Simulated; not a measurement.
**Run report: LaZn$_{2}$, geometry relaxation (part 1 of 2)**

System: LaZn$_{2}$ (Imma, 6 atoms in the cell).
Method: DFT, PBEsol, plane waves, PAW, Ueff = 1 eV on La f, no spin polarisation.

The structure derives from a Materials Project entry.

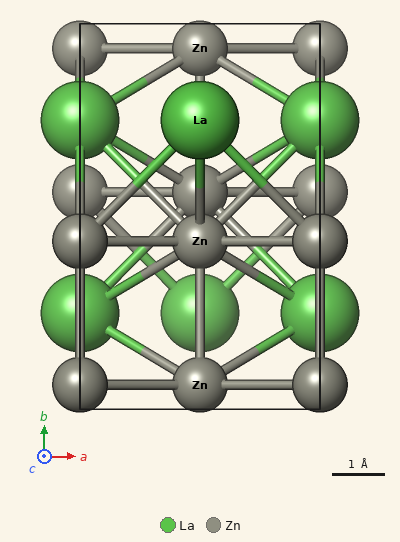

**Figure 1.** The input geometry (ball-and-stick view of the cell 2 times as large as that of the calculation, set on its symmetry axes, along the c axis). An atom can appear more than once, as a periodic image.

The input:
```yaml
crystal:
  lattice:
    - [-2.3078057348, 3.7079113272, 3.7562738006]
    - [2.3078057348, -3.7079113272, 3.7562738006]
    - [2.3078057348, 3.7079113272, -3.7562738006]
  atoms:
    - { symbol: La, position: [0.6982477022, 0.4482477022, 0.25] }
    - { symbol: La, position: [0.3017522978, 0.5517522978, 0.75] }
    - { symbol: Zn, position: [0.7276453136, 0.1638116062, 0.5638337074] }
    - { symbol: Zn, position: [0.2723546864, 0.8361883938, 0.4361662926] }
    - { symbol: Zn, position: [0.0999778987, 0.1638116062, 0.9361662926] }
    - { symbol: Zn, position: [0.9000221013, 0.8361883938, 0.0638337074] }
basis:
  ecutwfc: 420
kpoints:
  mp_grid: { grid: [8, 8, 8] }
hamiltonian:
  xc: pbesol
  hubbard: { sites: [{ species: La, l: f, u_eff: 1.0 }], double_counting: amf }
scf:
  occupations: { method: gaussian, width: 0.05 }
  lower_state_search: standard
output:
  forces: true
  eigenvalues: true
  stress: true
relax:
  adjacent_minimum: "off"
  f_tol: 0.01
  max_steps: 50
  cell: { stress_tol: 0.1 }
```

Command:
```bash
dft run input.yaml --threads 8 --pin off --max-ram 14336MiB --backend cpu --events-out ev --progress --plain --runs-dir out
```

Output:
```
La: projections on atomic orbitals take those of the free atom [Kr 4d10] 4f0 5s2 5p6 5d1 6s2, of charge +0.00 (hamiltonian.pseudopotentials.projection_atoms); the dataset's partial waves leave at most 1.9e-5 of an orbital's norm unspanned inside its sphere
Zn: projections on atomic orbitals take those of the free atom [Ar] 3d10 4s2, of charge +0.00 (hamiltonian.pseudopotentials.projection_atoms); the dataset's partial waves leave at most 6.8e-7 of an orbital's norm unspanned inside its sphere
Engine: dft, aarch64-unknown-linux-gnu
Pseudopotentials: kind: paw
Pseudopotential: La, paw, valence charge 11, recommended cutoff 420 eV (normal), La.paw
Pseudopotential: Zn, paw, valence charge 12, recommended cutoff 420 eV (normal), Zn.paw
Functional definition: PBEsol
  exchange = pbesol_x
  correlation = pbesol_c
Crystal: 6 atoms, lattice volume = 128.572 Å³
Basis set: ecut = 420 eV, 2531 PW (Γ), exchange–correlation on 80×80×80 points (8 copies of the dense FFT grid, shifted against one another)
Bands: 42, of which v1, the nominal top of the filled ones, is band 35 counted from 1 (34 counted from 0)
Symmetry: 8 space group operations
Space group: Imma (ITA 74), of the structure as read, at distance tolerance 5.0e-5 Å
k-points: 95 of 512
Non-local potential: La, projectors of the file, l = 0: 3, l = 1: 2, l = 2: 2, l = 3: 3
Non-local potential: Zn, projectors of the file, l = 0: 2, l = 1: 2, l = 2: 3, l = 3: 1
PAW form: soft (Blöchl's): semilocal exchange-correlation on the pseudo side does not see the compensation charge
PAW frozen core: La, regenerated for the run's functional, and the local potential with it (the file was generated under x = pbe(κ = 0.804, μ = 0.2195149727645171), c = pbe(β = 0.06672455060314922))
PAW frozen core: Zn, regenerated for the run's functional, and the local potential with it (the file was generated under x = pbe(κ = 0.804, μ = 0.2195149727645171), c = pbe(β = 0.06672455060314922))
PAW one-centre angular grid: La, 590 points (default); XC on 64 Gauss nodes
PAW one-centre angular grid: Zn, 590 points (default); XC on 64 Gauss nodes
Initial density: superposition of atomic densities (chi_scale 0.1, normalization cell, long waves of neutral atoms under a Hubbard term (reshape's long-wave potential 0.00 eV rms, cloud 3.29 Å wide))
Initial wavefunctions: pseudopotential atomic-orbital guess
Functional: x = pbesol(κ = 0.804, μ = 0.12345679012345678), c = pbesol(β = 0.046)
SCF iter   1: F=—  HF=-25452.407380 eV  |F-HF|=—  |Δ(HF+E_count)|=         —  Δρ=1.14e-1  dr2=1.87e1  ethr=3.10e-3  ⟨swp⟩=10.1  Hψ=21787  notcnv=0
preconditioner: auto → Kerker (q_TF=auto, 2.465 Å⁻¹)  [metal: Δε(μ)=0.006 eV  Ē_g=6.886 eV  σ=0.050 eV  W_gap=0.07  n_scr=36 (ndim 8)  ℏωp=26.6 eV  f_vac=0.000  D(μ)=5.63/eV (n_scr^D=46)]
SCF iter   2: F=—  HF=-25449.645592 eV  |F-HF|=—  |Δ(HF+E_count)|=    2.76e0  Δρ=4.38e-2  dr2=1.11e0  ethr=3.10e-3  ⟨swp⟩=5.0  Hψ=10990  notcnv=0  defer=191
SCF iter   3: F=—  HF=-25448.517673 eV  |F-HF|=—  |Δ(HF+E_count)|=    1.13e0  Δρ=1.89e-2  dr2=9.64e-1  ethr=1.59e-3  ⟨swp⟩=3.4  Hψ=8127  notcnv=0  defer=201
SCF iter   4: F=—  HF=-25448.266015 eV  |F-HF|=—  |Δ(HF+E_count)|=   2.52e-1  Δρ=7.34e-3  dr2=1.34e-1  ethr=1.38e-3  ⟨swp⟩=3.2  Hψ=7829  notcnv=0  defer=200
SCF iter   5: F=—  HF=-25448.251044 eV  |F-HF|=—  |Δ(HF+E_count)|=   1.50e-2  Δρ=2.59e-3  dr2=3.88e-3  ethr=1.91e-4  ⟨swp⟩=3.8  Hψ=7360  notcnv=0  defer=200
SCF iter   6: F=—  HF=-25448.250734 eV  |F-HF|=—  |Δ(HF+E_count)|=   3.10e-4  Δρ=7.20e-4  dr2=4.97e-4  ethr=5.54e-6  ⟨swp⟩=2.9  Hψ=7843  notcnv=0  defer=207
SCF iter   7: F=—  HF=-25448.250604 eV  |F-HF|=—  |Δ(HF+E_count)|=   1.30e-4  Δρ=7.28e-5  dr2=1.00e-5  ethr=7.10e-7  ⟨swp⟩=2.0  Hψ=6396  notcnv=0  defer=207
SCF iter   8: F=—  HF=-25448.250604 eV  |F-HF|=—  |Δ(HF+E_count)|=   9.60e-8  Δρ=1.40e-5  dr2=3.56e-7  ethr=1.43e-8  ⟨swp⟩=2.1  Hψ=6811  notcnv=0  defer=207
SCF iter   9: F=-25448.250604 eV  HF=-25448.250604 eV  |F-HF|=1.98e-8  |Δ(HF+E_count)|=   1.47e-8  Δρ=4.26e-6  dr2=3.33e-8  ethr=1.43e-10  ⟨swp⟩=17.5  Hψ=24665  notcnv=0
SCF 1 converged in 9 iterations: F = -25448.250604 eV  dr2 = 3.33e-8
  greatest PAW one-centre occupation: 0.980 electrons in one spin orbital (limit 2), on the Zn atom at site 3 (counted from 0), in its partial waves of l = 2
relax step   1: F+E_penalty+E_count = -25448.25060419 eV  Δ(F+E_penalty+E_count) = +0.000e0 eV  max|allowed force component| = 3.079e-1 eV/Å  Δτ_max = 0.0000 Å  P = -0.946 GPa  Ω = 128.572 Å³  (9 SCF iters, dr2 threshold 1.00e-7 eV, accepted)
Crystal: 6 atoms, lattice volume = 126.932 Å³
Basis set: ecut = 420 eV, 2507 PW (Γ), exchange–correlation on 80×80×80 points (8 copies of the dense FFT grid, shifted against one another)
Initial density: handed on by an earlier stage of this run
Initial wavefunctions: those handed on with the density
iter 1 solved again at ethr=1.67e-4 eV; its pass at ethr=3.10e-3 eV (dr2=1.17e-1 eV) is discarded
SCF iter   1: F=—  HF=-25448.304535 eV  |F-HF|=—  |Δ(HF+E_count)|=         —  Δρ=4.98e-3  dr2=1.18e-1  ethr=1.67e-4  ⟨swp⟩=1.5  Hψ=26863  notcnv=0
preconditioner: auto → Kerker (q_TF=auto, 2.471 Å⁻¹)  [metal: Δε(μ)=0.022 eV  Ē_g=9.109 eV  σ=0.050 eV  W_gap=0.24  n_scr=36 (ndim 8)  ℏωp=26.8 eV  f_vac=0.000  D(μ)=4.86/eV (n_scr^D=36)]
SCF iter   2: F=—  HF=-25448.287287 eV  |F-HF|=—  |Δ(HF+E_count)|=   1.72e-2  Δρ=2.94e-3  dr2=5.47e-2  ethr=1.67e-4  ⟨swp⟩=2.0  Hψ=4308  notcnv=0
SCF iter   3: F=—  HF=-25448.279588 eV  |F-HF|=—  |Δ(HF+E_count)|=   7.70e-3  Δρ=3.45e-3  dr2=8.84e-3  ethr=7.81e-5  ⟨swp⟩=3.4  Hψ=7748  notcnv=0
SCF iter   4: F=—  HF=-25448.273699 eV  |F-HF|=—  |Δ(HF+E_count)|=   5.89e-3  Δρ=5.89e-4  dr2=3.14e-4  ethr=1.26e-5  ⟨swp⟩=2.0  Hψ=7121  notcnv=0  defer=14
SCF iter   5: F=—  HF=-25448.273697 eV  |F-HF|=—  |Δ(HF+E_count)|=   1.47e-6  Δρ=1.94e-4  dr2=8.82e-5  ethr=4.48e-7  ⟨swp⟩=2.6  Hψ=7608  notcnv=0  defer=15
SCF iter   6: F=—  HF=-25448.273670 eV  |F-HF|=—  |Δ(HF+E_count)|=   2.76e-5  Δρ=6.05e-5  dr2=2.85e-6  ethr=1.26e-7  ⟨swp⟩=2.0  Hψ=6371  notcnv=0  defer=15
SCF iter   7: F=-25448.273671 eV  HF=-25448.273671 eV  |F-HF|=3.00e-8  |Δ(HF+E_count)|=   7.48e-7  Δρ=8.92e-6  dr2=9.40e-8  ethr=8.57e-10  ⟨swp⟩=12.1  Hψ=23338  notcnv=0
SCF 2 converged in 7 iterations: F = -25448.273671 eV  dr2 = 9.40e-8
relax step   2: F+E_penalty+E_count = -25448.27367061 eV  Δ(F+E_penalty+E_count) = -2.307e-2 eV  max|allowed force component| = 1.586e-1 eV/Å  Δτ_max = 0.0743 Å  P = +0.382 GPa  Ω = 126.932 Å³  energy of the carried Pulay correction = +3.503e-4 eV  (7 SCF iters, dr2 threshold 6.00e-7 eV, accepted)
Crystal: 6 atoms, lattice volume = 127.336 Å³
Basis set: ecut = 420 eV, 2515 PW (Γ), exchange–correlation on 80×80×80 points (8 copies of the dense FFT grid, shifted against one another)
iter 1 solved again at ethr=2.05e-5 eV; its pass at ethr=3.10e-3 eV (dr2=1.44e-2 eV) is discarded
SCF iter   1: F=—  HF=-25448.282766 eV  |F-HF|=—  |Δ(HF+E_count)|=         —  Δρ=1.65e-3  dr2=1.38e-2  ethr=2.05e-5  ⟨swp⟩=1.9  Hψ=21260  notcnv=0
preconditioner: auto → Kerker (q_TF=auto, 2.469 Å⁻¹)  [metal: Δε(μ)=0.011 eV  Ē_g=9.078 eV  σ=0.050 eV  W_gap=0.13  n_scr=36 (ndim 8)  ℏωp=26.7 eV  f_vac=0.000  D(μ)=5.67/eV (n_scr^D=46)]
SCF iter   2: F=—  HF=-25448.280776 eV  |F-HF|=—  |Δ(HF+E_count)|=   1.99e-3  Δρ=1.02e-3  dr2=6.28e-3  ethr=1.97e-5  ⟨swp⟩=1.0  Hψ=3990  notcnv=0
SCF iter   3: F=—  HF=-25448.279295 eV  |F-HF|=—  |Δ(HF+E_count)|=   1.48e-3  Δρ=2.91e-4  dr2=7.44e-5  ethr=8.98e-6  ⟨swp⟩=2.1  Hψ=6859  notcnv=0
SCF iter   4: F=—  HF=-25448.279271 eV  |F-HF|=—  |Δ(HF+E_count)|=   2.37e-5  Δρ=2.37e-4  dr2=4.53e-5  ethr=1.06e-7  ⟨swp⟩=2.0  Hψ=6763  notcnv=0
SCF iter   5: F=—  HF=-25448.279257 eV  |F-HF|=—  |Δ(HF+E_count)|=   1.43e-5  Δρ=7.23e-5  dr2=7.51e-6  ethr=6.47e-8  ⟨swp⟩=2.0  Hψ=5908  notcnv=0
SCF iter   6: F=—  HF=-25448.279256 eV  |F-HF|=—  |Δ(HF+E_count)|=   1.26e-6  Δρ=2.28e-5  dr2=8.00e-7  ethr=1.07e-8  ⟨swp⟩=3.0  Hψ=6819  notcnv=0
SCF iter   7: F=-25448.279256 eV  HF=-25448.279256 eV  |F-HF|=1.17e-8  |Δ(HF+E_count)|=   1.00e-7  Δρ=4.57e-6  dr2=3.12e-8  ethr=8.57e-10  ⟨swp⟩=10.2  Hψ=20372  notcnv=0
SCF 3 converged in 7 iterations: F = -25448.279256 eV  dr2 = 3.12e-8
  greatest PAW one-centre occupation: 0.980 electrons in one spin orbital (limit 2), on the Zn atom at site 5 (counted from 0), in its partial waves of l = 2
relax step   3: F+E_penalty+E_count = -25448.27925574 eV  Δ(F+E_penalty+E_count) = -5.585e-3 eV  max|allowed force component| = 1.367e-2 eV/Å  Δτ_max = 0.0261 Å  P = -0.044 GPa  Ω = 127.336 Å³  energy of the carried Pulay correction = +2.636e-4 eV  (7 SCF iters, dr2 threshold 6.00e-7 eV, accepted)
Crystal: 6 atoms, lattice volume = 127.444 Å³
iter 1 solved again at ethr=8.07e-7 eV; its pass at ethr=3.10e-3 eV (dr2=5.65e-4 eV) is discarded
SCF iter   1: F=—  HF=-25448.279720 eV  |F-HF|=—  |Δ(HF+E_count)|=         —  Δρ=4.81e-4  dr2=5.53e-4  ethr=8.07e-7  ⟨swp⟩=2.4  Hψ=23867  notcnv=0
preconditioner: auto → Kerker (q_TF=auto, 2.469 Å⁻¹)  [metal: Δε(μ)=0.004 eV  Ē_g=9.080 eV  σ=0.050 eV  W_gap=0.04  n_scr=36 (ndim 8)  ℏωp=26.7 eV  f_vac=0.000  D(μ)=5.84/eV (n_scr^D=50)]
SCF iter   2: F=—  HF=-25448.279620 eV  |F-HF|=—  |Δ(HF+E_count)|=   9.99e-5  Δρ=2.63e-4  dr2=2.01e-4  ethr=7.90e-7  ⟨swp⟩=1.0  Hψ=3990  notcnv=0
SCF iter   3: F=—  HF=-25448.279584 eV  |F-HF|=—  |Δ(HF+E_count)|=   3.53e-5  Δρ=1.60e-4  dr2=1.83e-5  ethr=2.88e-7  ⟨swp⟩=2.0  Hψ=6561  notcnv=0
SCF iter   4: F=—  HF=-25448.279570 eV  |F-HF|=—  |Δ(HF+E_count)|=   1.42e-5  Δρ=3.86e-5  dr2=1.47e-6  ethr=2.62e-8  ⟨swp⟩=2.0  Hψ=6387  notcnv=0
SCF iter   5: F=—  HF=-25448.279570 eV  |F-HF|=—  |Δ(HF+E_count)|=   7.54e-8  Δρ=1.16e-5  dr2=2.90e-7  ethr=2.10e-9  ⟨swp⟩=2.9  Hψ=6990  notcnv=0
SCF iter   6: F=-25448.279570 eV  HF=-25448.279570 eV  |F-HF|=3.51e-9  |Δ(HF+E_count)|=   7.78e-8  Δρ=3.15e-6  dr2=1.46e-8  ethr=1.86e-10  ⟨swp⟩=8.9  Hψ=21006  notcnv=0
SCF 4 converged in 6 iterations: F = -25448.279570 eV  dr2 = 1.46e-8
relax step   4: F+E_penalty+E_count = -25448.27957015 eV  Δ(F+E_penalty+E_count) = -3.144e-4 eV  max|allowed force component| = 1.286e-2 eV/Å  Δτ_max = 0.0056 Å  P = -0.139 GPa  Ω = 127.444 Å³  energy of the carried Pulay correction = +2.403e-4 eV  (6 SCF iters, dr2 threshold 1.30e-7 eV, accepted)
Crystal: 6 atoms, lattice volume = 127.140 Å³
iter 1 solved again at ethr=4.74e-6 eV; its pass at ethr=3.10e-3 eV (dr2=3.31e-3 eV) is discarded
SCF iter   1: F=—  HF=-25448.281310 eV  |F-HF|=—  |Δ(HF+E_count)|=         —  Δρ=1.03e-3  dr2=3.28e-3  ethr=4.74e-6  ⟨swp⟩=2.3  Hψ=25306  notcnv=0
preconditioner: auto → Kerker (q_TF=auto, 2.470 Å⁻¹)  [metal: Δε(μ)=0.006 eV  Ē_g=9.070 eV  σ=0.050 eV  W_gap=0.06  n_scr=36 (ndim 8)  ℏωp=26.8 eV  f_vac=0.000  D(μ)=5.96/eV (n_scr^D=54)]
SCF iter   2: F=—  HF=-25448.280765 eV  |F-HF|=—  |Δ(HF+E_count)|=   5.45e-4  Δρ=5.78e-4  dr2=1.19e-3  ethr=4.69e-6  ⟨swp⟩=1.1  Hψ=4132  notcnv=0
SCF iter   3: F=—  HF=-25448.280638 eV  |F-HF|=—  |Δ(HF+E_count)|=   1.27e-4  Δρ=5.46e-4  dr2=2.48e-4  ethr=1.70e-6  ⟨swp⟩=2.0  Hψ=6581  notcnv=0
SCF iter   4: F=—  HF=-25448.280494 eV  |F-HF|=—  |Δ(HF+E_count)|=   1.45e-4  Δρ=9.44e-5  dr2=7.06e-6  ethr=3.55e-7  ⟨swp⟩=2.0  Hψ=6532  notcnv=0
SCF iter   5: F=—  HF=-25448.280494 eV  |F-HF|=—  |Δ(HF+E_count)|=   4.08e-7  Δρ=3.21e-5  dr2=3.08e-6  ethr=1.01e-8  ⟨swp⟩=2.0  Hψ=6574  notcnv=0
SCF iter   6: F=-25448.280494 eV  HF=-25448.280494 eV  |F-HF|=2.43e-8  |Δ(HF+E_count)|=   7.83e-7  Δρ=7.18e-6  dr2=9.72e-8  ethr=2.70e-10  ⟨swp⟩=8.5  Hψ=26057  notcnv=0
SCF 5 converged in 6 iterations: F = -25448.280494 eV  dr2 = 9.72e-8
relax step   5: F+E_penalty+E_count = -25448.28049350 eV  Δ(F+E_penalty+E_count) = -9.234e-4 eV  max|allowed force component| = 8.794e-3 eV/Å  Δτ_max = 0.0121 Å  P = -0.074 GPa  Ω = 127.140 Å³  energy of the carried Pulay correction = +3.055e-4 eV  (6 SCF iters, dr2 threshold 1.89e-7 eV, accepted)
Crystal: 6 atoms, lattice volume = 125.791 Å³
Basis set: ecut = 420 eV, 2477 PW (Γ), exchange–correlation on 80×80×80 points (8 copies of the dense FFT grid, shifted against one another)
iter 1 solved again at ethr=1.72e-4 eV; its pass at ethr=3.10e-3 eV (dr2=1.21e-1 eV) is discarded
SCF iter   1: F=—  HF=-25448.311072 eV  |F-HF|=—  |Δ(HF+E_count)|=         —  Δρ=6.09e-3  dr2=1.19e-1  ethr=1.72e-4  ⟨swp⟩=3.0  Hψ=30855  notcnv=0
preconditioner: auto → Kerker (q_TF=auto, 2.474 Å⁻¹)  [metal: Δε(μ)=0.014 eV  Ē_g=9.027 eV  σ=0.050 eV  W_gap=0.16  n_scr=36 (ndim 8)  ℏωp=26.9 eV  f_vac=0.000  D(μ)=4.42/eV (n_scr^D=36)]
SCF iter   2: F=—  HF=-25448.290476 eV  |F-HF|=—  |Δ(HF+E_count)|=   2.06e-2  Δρ=3.58e-3  dr2=5.00e-2  ethr=1.70e-4  ⟨swp⟩=2.5  Hψ=4564  notcnv=0
SCF iter   3: F=—  HF=-25448.283739 eV  |F-HF|=—  |Δ(HF+E_count)|=   6.74e-3  Δρ=2.30e-3  dr2=3.62e-3  ethr=7.15e-5  ⟨swp⟩=4.3  Hψ=8630  notcnv=0  defer=1
SCF iter   4: F=—  HF=-25448.281292 eV  |F-HF|=—  |Δ(HF+E_count)|=   2.45e-3  Δρ=9.58e-4  dr2=8.92e-4  ethr=5.17e-6  ⟨swp⟩=3.8  Hψ=9065  notcnv=0  defer=1
SCF iter   5: F=—  HF=-25448.281184 eV  |F-HF|=—  |Δ(HF+E_count)|=   1.08e-4  Δρ=3.43e-4  dr2=4.65e-4  ethr=1.27e-6  ⟨swp⟩=2.0  Hψ=7496  notcnv=0  defer=1
SCF iter   6: F=—  HF=-25448.281098 eV  |F-HF|=—  |Δ(HF+E_count)|=   8.62e-5  Δρ=1.92e-4  dr2=1.33e-4  ethr=6.65e-7  ⟨swp⟩=1.9  Hψ=4141  notcnv=0  defer=1
SCF iter   7: F=—  HF=-25448.281074 eV  |F-HF|=—  |Δ(HF+E_count)|=   2.40e-5  Δρ=7.49e-5  dr2=1.28e-5  ethr=1.89e-7  ⟨swp⟩=2.0  Hψ=4749  notcnv=0  defer=1
SCF iter   8: F=—  HF=-25448.281071 eV  |F-HF|=—  |Δ(HF+E_count)|=   2.40e-6  Δρ=5.84e-6  dr2=7.28e-8  ethr=1.82e-8  ⟨swp⟩=2.0  Hψ=6784  notcnv=0  defer=1
SCF iter   9: F=-25448.281071 eV  HF=-25448.281071 eV  |F-HF|=3.89e-9  |Δ(HF+E_count)|=   1.49e-8  Δρ=2.41e-6  dr2=7.32e-9  ethr=4.80e-11  ⟨swp⟩=13.1  Hψ=25008  notcnv=0
SCF 6 converged in 9 iterations: F = -25448.281071 eV  dr2 = 7.32e-9
relax step   6: F+E_penalty+E_count = -25448.28107133 eV  Δ(F+E_penalty+E_count) = -5.778e-4 eV  max|allowed force component| = 1.160e-2 eV/Å  Δτ_max = 0.0695 Å  P = +0.028 GPa  Ω = 125.791 Å³  energy of the carried Pulay correction = +5.965e-4 eV  (9 SCF iters, dr2 threshold 3.36e-8 eV, accepted)
Crystal: 6 atoms, lattice volume = 125.842 Å³
iter 1 solved again at ethr=3.37e-5 eV; its pass at ethr=3.10e-3 eV (dr2=2.36e-2 eV) is discarded
SCF iter   1: F=—  HF=-25448.287324 eV  |F-HF|=—  |Δ(HF+E_count)|=         —  Δρ=2.91e-3  dr2=2.36e-2  ethr=3.37e-5  ⟨swp⟩=1.8  Hψ=28977  notcnv=0
preconditioner: auto → Kerker (q_TF=auto, 2.474 Å⁻¹)  [metal: Δε(μ)=0.007 eV  Ē_g=9.114 eV  σ=0.050 eV  W_gap=0.08  n_scr=36 (ndim 8)  ℏωp=26.9 eV  f_vac=0.000  D(μ)=4.68/eV (n_scr^D=36)]
SCF iter   2: F=—  HF=-25448.283168 eV  |F-HF|=—  |Δ(HF+E_count)|=   4.16e-3  Δρ=1.71e-3  dr2=9.61e-3  ethr=3.37e-5  ⟨swp⟩=1.0  Hψ=3990  notcnv=0
SCF iter   3: F=—  HF=-25448.281157 eV  |F-HF|=—  |Δ(HF+E_count)|=   2.01e-3  Δρ=4.32e-4  dr2=1.71e-4  ethr=1.37e-5  ⟨swp⟩=2.0  Hψ=7185  notcnv=0
SCF iter   4: F=—  HF=-25448.281162 eV  |F-HF|=—  |Δ(HF+E_count)|=   5.60e-6  Δρ=3.88e-4  dr2=1.10e-4  ethr=2.45e-7  ⟨swp⟩=2.5  Hψ=7850  notcnv=0
SCF iter   5: F=—  HF=-25448.281106 eV  |F-HF|=—  |Δ(HF+E_count)|=   5.63e-5  Δρ=8.17e-5  dr2=2.51e-5  ethr=1.57e-7  ⟨swp⟩=2.0  Hψ=6406  notcnv=0
SCF iter   6: F=—  HF=-25448.281099 eV  |F-HF|=—  |Δ(HF+E_count)|=   6.35e-6  Δρ=1.79e-5  dr2=7.52e-7  ethr=3.59e-8  ⟨swp⟩=2.9  Hψ=7132  notcnv=0
SCF iter   7: F=-25448.281099 eV  HF=-25448.281099 eV  |F-HF|=1.91e-8  |Δ(HF+E_count)|=   4.29e-8  Δρ=5.06e-6  dr2=3.75e-8  ethr=2.35e-10  ⟨swp⟩=11.6  Hψ=23580  notcnv=0
SCF 7 converged in 7 iterations: F = -25448.281099 eV  dr2 = 3.75e-8
relax step   7: F+E_penalty+E_count = -25448.28109940 eV  Δ(F+E_penalty+E_count) = -2.806e-5 eV  max|allowed force component| = 9.880e-3 eV/Å  Δτ_max = 0.0328 Å  P = +0.309 GPa  Ω = 125.842 Å³  energy of the carried Pulay correction = +5.855e-4 eV  (7 SCF iters, dr2 threshold 1.64e-7 eV, accepted)
Crystal: 6 atoms, lattice volume = 126.374 Å³
Basis set: ecut = 420 eV, 2503 PW (Γ), exchange–correlation on 80×80×80 points (8 copies of the dense FFT grid, shifted against one another)
iter 1 solved again at ethr=1.17e-6 eV; its pass at ethr=3.10e-3 eV (dr2=8.19e-4 eV) is discarded
```

Cost: the run behind this (6 atoms in its input) took 59 s of wall time on 8 threads of Arm Neoverse V2, with a peak memory of 1.3 GiB. The host was shared, and the program was a development build.
